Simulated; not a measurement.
## Molecular dynamics of C$_{3}$H$_{9}$AlS (part 1 of 2)

The run: molecular dynamics of C$_{3}$H$_{9}$AlS. Method and program: RKS revPBE/def2-SVP.

The geometry comes from this level: PBE0-D4/def2-TZVP. Figures and captions count atoms from 1; the log counts them from 0 in places.

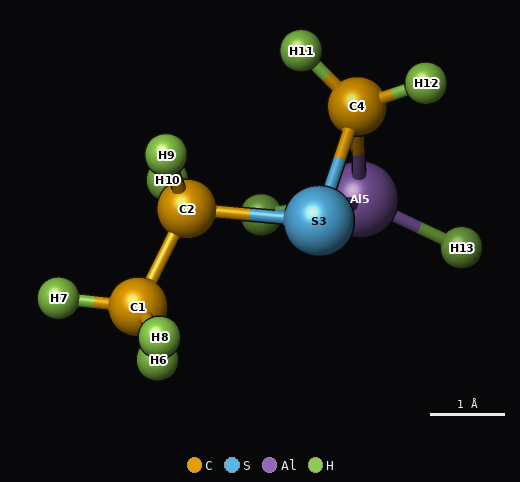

Fig. 1: The starting structure (ball-and-stick view, seen at a tilt; atoms are numbered from 1 in the order of the input). Sticks mark near contacts. Bond lengths as drawn: Al–C 1.96 Å, Al–H 1.59 Å, Al–S 2.42 Å, C–C 1.51 Å, C–H 1.09 Å and C–S 1.81 to 1.85 Å.

**Input**
```yaml
crystal:
  periodic: [false, false, false]
  atoms:
    - {symbol: C, position_ang: [-2.007807, 0.457212, -0.759842]}
    - {symbol: C, position_ang: [-0.784250, -0.420867, -0.608849]}
    - {symbol: S, position_ang: [0.727126, 0.577400, -0.685664]}
    - {symbol: C, position_ang: [1.954302, -0.598965, 0.033322]}
    - {symbol: Al, position_ang: [1.454240, 0.448681, 1.616909]}
    - {symbol: H, position_ang: [-2.079282, 1.172230, 0.061850]}
    - {symbol: H, position_ang: [-2.909664, -0.158786, -0.754233]}
    - {symbol: H, position_ang: [-1.987195, 1.014642, -1.698620]}
    - {symbol: H, position_ang: [-0.718611, -1.160048, -1.410724]}
    - {symbol: H, position_ang: [-0.790917, -0.946685, 0.348553]}
    - {symbol: H, position_ang: [1.629780, -1.618801, -0.164378]}
    - {symbol: H, position_ang: [2.908775, -0.409035, -0.455357]}
    - {symbol: H, position_ang: [2.385656, 1.659555, 2.039809]}
    - {symbol: H, position_ang: [0.205046, -0.045831, 2.466122]}
basis:
  gaussian: {orbitals: def2-SVP}
hamiltonian: {xc: {name: revPBE}}
md: {timestep: 0.5 fs, n_steps: 30, ensemble: nvt_langevin, temperature: 700, initial_velocities: maxwell_boltzmann, friction: 0.01, seed: 602}
```

Run on 4 threads of Intel Xeon, 15 GiB of memory available, shared host.

Launch command:
```bash
dft run in.yaml --threads 4 --pin off --events-out ev --progress --plain --max-ram 10444MiB
```

**What the program printed**
```
Functional definition: revPBE
  name "revPBE"
  cite "Zhang & Yang, Phys. Rev. Lett. 80, 890 (1998) doi:10.1103/PhysRevLett.80.890"
  cite "Perdew, Burke & Ernzerhof, Phys. Rev. Lett. 77, 3865 (1996) doi:10.1103/PhysRevLett.77.3865"
  parameter kappa = 1.245
  parameter beta = 0.06672455060314922
  exchange = pbe_x(kappa = kappa, mu = beta*pi^2/3)
  correlation = pbe_c(beta = beta)
1394 factors; their error is unknown
mean field evaluation 1: about -20664.3646 eV, gradient 7.2e1 eV
mean field evaluation 2: about -20642.7419 eV, gradient 1.1e2 eV
mean field evaluation 4: about -20677.5100 eV, gradient 7.7e0 eV
mean field evaluation 8: about -20677.6675 eV, gradient 1.6e-1 eV
mean field evaluation 16: about -20677.5992 eV, gradient 5.0e-4 eV
mean field -20677.59918430 eV, -759.8877542430 hartree, gradient 3.9e-5 eV, S^2 0.000000; 0 other end points of the search recorded, 0 dependent functions left out
the calculation of the forces begins
reference -20677.59924061 eV, -759.8877563124 hartree; 28, 28 occupied and 95, 95 virtual orbitals, 1394 factors
md step     0: t =     0.00 fs  T =   650.0 K  F+E_penalty+E_count = -20677.59918430 eV  E_kin = 1.176266 eV  (29 SCF iters)
these checks for a lower state are left out or cut short: starts, cluster_reference, orbital_swaps, neighbouring_geometries, increment
1394 factors; their error is unknown
mean field -20677.54349728 eV, -759.8857077826 hartree, gradient 1.5e-5 eV, S^2 0.000000; 0 other end points of the search recorded, 0 dependent functions left out
the calculation of the forces begins
reference -20677.54355364 eV, -759.8857098538 hartree; 28, 28 occupied and 95, 95 virtual orbitals, 1394 factors
md step     1: t =     0.50 fs  T =   612.7 K  F+E_penalty+E_count = -20677.54349728 eV  E_kin = 1.108800 eV  (31 SCF iters)
[... from here on the SCF iterations and repeated set-up lines of each step are left out, up to the last step ...]
md step     2: t =     1.00 fs  T =   527.3 K  F+E_penalty+E_count = -20677.44297256 eV  E_kin = 0.954244 eV  (31 SCF iters)
md step     3: t =     1.50 fs  T =   487.9 K  F+E_penalty+E_count = -20677.33289947 eV  E_kin = 0.882865 eV  (31 SCF iters)
md step     4: t =     2.00 fs  T =   428.9 K  F+E_penalty+E_count = -20677.24770421 eV  E_kin = 0.776106 eV  (31 SCF iters)
md step     5: t =     2.50 fs  T =   390.9 K  F+E_penalty+E_count = -20677.20814449 eV  E_kin = 0.707455 eV  (30 SCF iters)
md step     6: t =     3.00 fs  T =   413.2 K  F+E_penalty+E_count = -20677.20933246 eV  E_kin = 0.747753 eV  (32 SCF iters)
md step     7: t =     3.50 fs  T =   455.4 K  F+E_penalty+E_count = -20677.23109546 eV  E_kin = 0.824149 eV  (31 SCF iters)
md step     8: t =     4.00 fs  T =   478.0 K  F+E_penalty+E_count = -20677.23494019 eV  E_kin = 0.864939 eV  (30 SCF iters)
md step     9: t =     4.50 fs  T =   478.5 K  F+E_penalty+E_count = -20677.19995892 eV  E_kin = 0.865829 eV  (31 SCF iters)
md step    10: t =     5.00 fs  T =   429.9 K  F+E_penalty+E_count = -20677.12870091 eV  E_kin = 0.777979 eV  (30 SCF iters)
md step    11: t =     5.50 fs  T =   371.0 K  F+E_penalty+E_count = -20677.04043294 eV  E_kin = 0.671362 eV  (30 SCF iters)
md step    12: t =     6.00 fs  T =   341.6 K  F+E_penalty+E_count = -20676.95680944 eV  E_kin = 0.618202 eV  (32 SCF iters)
md step    13: t =     6.50 fs  T =   323.2 K  F+E_penalty+E_count = -20676.89592625 eV  E_kin = 0.584870 eV  (31 SCF iters)
md step    14: t =     7.00 fs  T =   349.8 K  F+E_penalty+E_count = -20676.86121008 eV  E_kin = 0.632952 eV  (31 SCF iters)
md step    15: t =     7.50 fs  T =   351.9 K  F+E_penalty+E_count = -20676.85058693 eV  E_kin = 0.636745 eV  (31 SCF iters)
md step    16: t =     8.00 fs  T =   368.4 K  F+E_penalty+E_count = -20676.86766390 eV  E_kin = 0.666634 eV  (31 SCF iters)
md step    17: t =     8.50 fs  T =   412.9 K  F+E_penalty+E_count = -20676.90842870 eV  E_kin = 0.747146 eV  (31 SCF iters)
md step    18: t =     9.00 fs  T =   460.9 K  F+E_penalty+E_count = -20676.97751825 eV  E_kin = 0.834112 eV  (30 SCF iters)
md step    19: t =     9.50 fs  T =   503.9 K  F+E_penalty+E_count = -20677.06885543 eV  E_kin = 0.911963 eV  (31 SCF iters)
md step    20: t =    10.00 fs  T =   541.1 K  F+E_penalty+E_count = -20677.16057093 eV  E_kin = 0.979276 eV  (31 SCF iters)
md step    21: t =    10.50 fs  T =   586.4 K  F+E_penalty+E_count = -20677.23053688 eV  E_kin = 1.061220 eV  (31 SCF iters)
md step    22: t =    11.00 fs  T =   560.0 K  F+E_penalty+E_count = -20677.26221828 eV  E_kin = 1.013351 eV  (31 SCF iters)
md step    23: t =    11.50 fs  T =   553.8 K  F+E_penalty+E_count = -20677.24986938 eV  E_kin = 1.002184 eV  (31 SCF iters)
md step    24: t =    12.00 fs  T =   499.8 K  F+E_penalty+E_count = -20677.20281840 eV  E_kin = 0.904489 eV  (31 SCF iters)
md step    25: t =    12.50 fs  T =   477.4 K  F+E_penalty+E_count = -20677.13899390 eV  E_kin = 0.863867 eV  (31 SCF iters)
md step    26: t =    13.00 fs  T =   449.7 K  F+E_penalty+E_count = -20677.07632650 eV  E_kin = 0.813808 eV  (31 SCF iters)
md step    27: t =    13.50 fs  T =   405.8 K  F+E_penalty+E_count = -20677.04392828 eV  E_kin = 0.734421 eV  (32 SCF iters)
md step    28: t =    14.00 fs  T =   399.8 K  F+E_penalty+E_count = -20677.05090476 eV  E_kin = 0.723452 eV  (32 SCF iters)
md step    29: t =    14.50 fs  T =   426.9 K  F+E_penalty+E_count = -20677.08069460 eV  E_kin = 0.772462 eV  (31 SCF iters)
these checks for a lower state are left out or cut short: starts, cluster_reference, orbital_swaps, neighbouring_geometries, increment
1394 factors; their error is unknown
mean field -20677.11155984 eV, -759.8698343747 hartree, gradient 1.7e-5 eV, S^2 0.000000; 0 other end points of the search recorded, 0 dependent functions left out
the calculation of the forces begins
reference -20677.11161696 eV, -759.8698364737 hartree; 28, 28 occupied and 95, 95 virtual orbitals, 1394 factors
1394 factors; their error is unknown
mean field evaluation 256: about -20677.0276 eV, gradient 7.5e0 eV
mean field -20677.11155984 eV, -759.8698343747 hartree, gradient 2.1e-5 eV, S^2 0.000000; 1 other end points of the search recorded, 0 dependent functions left out
the calculation of the forces begins
reference -20677.11161696 eV, -759.8698364737 hartree; 28, 28 occupied and 95, 95 virtual orbitals, 1394 factors
md step    30: t =    15.00 fs  T =   437.8 K  F+E_penalty+E_count = -20677.11155984 eV  E_kin = 0.792350 eV  (30 SCF iters)
```

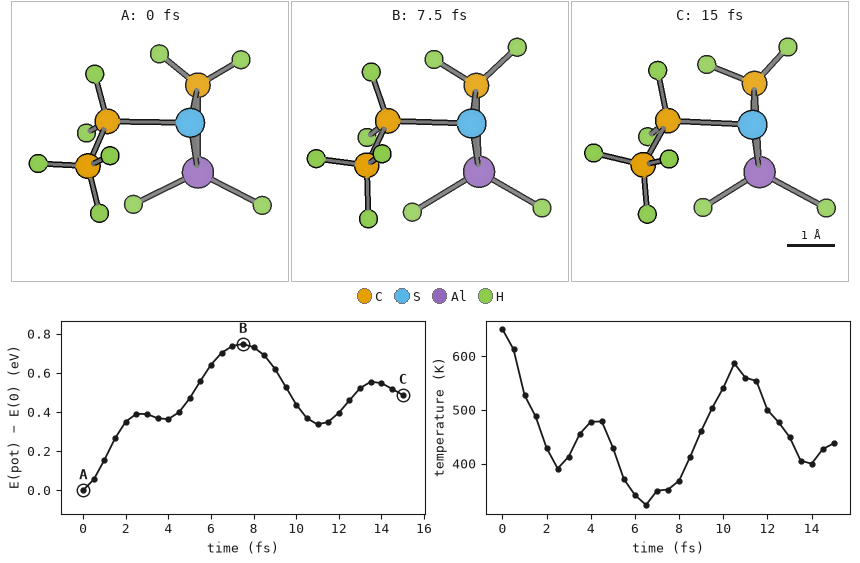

Fig. 2: Frames of the molecular dynamics (ball-and-stick, seen at a tilt) above the curves, on which the letters mark them. The trajectory kept here has 31 frames over 15 fs. The temperature starts at 650 K, ranges from 323 to 650 K and averages 465 K over the second half. The potential energy ends 0.488 eV above its first value. After an unweighted best fit of the last frame on the first, the root-mean-square displacement is 0.20 Å.

```
Total energy: -20677.11161696 eV, -759.8698364737 hartree
Atom 0 at    -2.140484     0.372552    -0.710862 Å, force     1.065986     0.110434    -1.446222 eV/Å
Atom 1 at    -0.800906    -0.444775    -0.571866 Å, force    -0.559900     1.475160    -1.108632 eV/Å
Atom 2 at     0.740942     0.600256    -0.658902 Å, force    -0.875360     0.181708    -0.657445 eV/Å
Atom 3 at     1.905619    -0.661403    -0.045514 Å, force    -0.736355    -1.199664     1.384680 eV/Å
Atom 4 at     1.566329     0.471298     1.575454 Å, force     2.083638     1.157083    -0.433584 eV/Å
Atom 5 at    -2.363269     1.069375     0.106932 Å, force     0.312850     0.028450     0.579817 eV/Å
Atom 6 at    -2.867571    -0.459971    -0.643328 Å, force    -0.650440     0.433710    -0.570090 eV/Å
Atom 7 at    -2.170224     1.061303    -1.661717 Å, force    -0.217673    -1.537492     1.086670 eV/Å
Atom 8 at    -0.667362    -1.234278    -1.371332 Å, force    -0.273784     0.471621     0.539995 eV/Å
Atom 9 at    -0.803091    -0.862535     0.421792 Å, force     0.095316    -0.768512     0.809718 eV/Å
Atom 10 at     1.358027    -1.656729     0.048131 Å, force     0.499941     0.758979    -0.272983 eV/Å
Atom 11 at     2.767845    -0.773191    -0.679328 Å, force     0.874210     0.034518    -0.546232 eV/Å
Atom 12 at     2.542299     1.758413     1.991978 Å, force    -0.310323    -0.513753    -0.326468 eV/Å
Atom 13 at     0.514911     0.101260     2.570945 Å, force    -1.308106    -0.632243     0.960776 eV/Å
Dipole moment:    -0.458735    -0.396815    -0.407022 e Å
```

**Trajectory as extended XYZ (Å, eV, eV/Å), 15 of the 31 frames kept, from step=0 to step=30**
```
14
Properties=species:S:1:pos:R:3:forces:R:3 step=0 time_fs=0.0 energy=-20677.59918 temperature=650.0
C    -2.0078    0.4572   -0.7598    0.0606  -0.0821   0.0037
C    -0.7843   -0.4209   -0.6088   -0.2294   0.1187  -0.0245
S     0.7271    0.5774   -0.6857    0.1673   0.6866  -0.5066
C     1.9543   -0.5990    0.0333    0.1197  -0.0379   0.2975
Al    1.4542    0.4487    1.6169    0.0912   0.0746   0.4481
H    -2.0793    1.1722    0.0619   -0.0822   0.3863   0.4231
H    -2.9097   -0.1588   -0.7542   -0.4915  -0.3064  -0.0011
H    -1.9872    1.0146   -1.6986   -0.0259   0.3039  -0.4950
H    -0.7186   -1.1600   -1.4107    0.0398  -0.4279  -0.4289
H    -0.7909   -0.9467    0.3486   -0.0336  -0.3243   0.4726
H     1.6298   -1.6188   -0.1644   -0.1358  -0.6044  -0.1068
H     2.9088   -0.4090   -0.4554    0.5548   0.0867  -0.2776
H     2.3857    1.6596    2.0398    0.1249   0.1797   0.0578
H     0.2050   -0.0458    2.4661   -0.1597  -0.0536   0.1375
14
Properties=species:S:1:pos:R:3:forces:R:3 step=2 time_fs=1.0 energy=-20677.44297 temperature=527.3
C    -2.0082    0.4517   -0.7504   -0.1787  -0.4852  -1.8403
C    -0.7869   -0.4200   -0.6080   -0.2029   0.3828  -0.2770
S     0.7287    0.5789   -0.6816    0.0054   0.7563  -0.6299
C     1.9517   -0.5952    0.0271   -1.7848  -0.9759   1.1539
Al    1.4622    0.4509    1.6106   -0.2894  -0.0514   0.8608
H    -2.1144    1.1389    0.0482   -0.0913   1.2531   1.2953
H    -2.9168   -0.1518   -0.7832   -0.4692  -0.5202   0.1390
H    -2.0199    0.9901   -1.7255    0.1472   0.1531   0.1928
H    -0.7282   -1.1764   -1.3899    0.0811  -0.4328  -0.5566
H    -0.8039   -0.9242    0.3419    0.0370  -0.6168   1.0347
H     1.6005   -1.6225   -0.1646   -0.0159  -0.1710   0.0487
H     2.8599   -0.4511   -0.4550    2.3907   0.4506  -1.2436
H     2.3926    1.6563    2.0532    0.1272   0.1780   0.0202
H     0.1932   -0.0436    2.5143    0.2436   0.0794  -0.1981
14
Properties=species:S:1:pos:R:3:forces:R:3 step=4 time_fs=2.0 energy=-20677.24770 temperature=428.9
C    -2.0093    0.4453   -0.7437   -0.5751  -0.6414  -3.0238
C    -0.7898   -0.4204   -0.6073   -0.1673   0.4832  -0.3174
S     0.7310    0.5798   -0.6779   -0.1774   0.8302  -0.7630
C     1.9466   -0.5920    0.0213   -2.8010  -1.5758   1.6542
Al    1.4697    0.4526    1.6053   -0.5824  -0.1556   1.2140
H    -2.1541    1.1164    0.0460   -0.0847   1.6533   1.6680
H    -2.9271   -0.1512   -0.8078   -0.2891  -0.5995   0.2459
H    -2.0506    0.9698   -1.7495    0.3159   0.0507   0.7689
H    -0.7381   -1.1927   -1.3740    0.1185  -0.3892  -0.5783
H    -0.8134   -0.9040    0.3460    0.0886  -0.7527   1.2644
H     1.5727   -1.6255   -0.1650    0.0886   0.1656   0.1717
H     2.8330   -0.4893   -0.4644    3.3753   0.5641  -1.8073
H     2.3958    1.6522    2.0680    0.1451   0.1931  -0.0113
H     0.1857   -0.0431    2.5639    0.5449   0.1740  -0.4859
14
Properties=species:S:1:pos:R:3:forces:R:3 step=6 time_fs=3.0 energy=-20677.20933 temperature=413.2
C    -2.0115    0.4383   -0.7392   -1.2294  -0.2899  -3.1562
C    -0.7920   -0.4210   -0.6064   -0.1360   0.2448  -0.2546
S     0.7339    0.5798   -0.6746   -0.3653   0.9245  -0.9080
C     1.9400   -0.5897    0.0161   -2.1865  -1.8261   1.3566
Al    1.4765    0.4548    1.6010   -0.7798  -0.2223   1.4978
H    -2.1949    1.1090    0.0607    0.0558   1.3119   1.2032
H    -2.9421   -0.1577   -0.8262    0.0567  -0.5305   0.3487
H    -2.0803    0.9523   -1.7682    0.4700  -0.0003   1.1815
H    -0.7487   -1.2120   -1.3665    0.1483  -0.1583  -0.3903
H    -0.8159   -0.8912    0.3576    0.1128  -0.7144   1.1380
H     1.5455   -1.6261   -0.1618    0.1785   0.3672   0.2393
H     2.8363   -0.5218   -0.4859    2.7582   0.4510  -1.5018
H     2.4013    1.6492    2.0781    0.1531   0.2005  -0.0369
H     0.1801   -0.0425    2.6092    0.7636   0.2421  -0.7173
```

The run behind this (14 atoms in its input) took 24 s on 4 threads of Intel Xeon Platinum 8488C. The machine was shared with other jobs. The program was a development build.
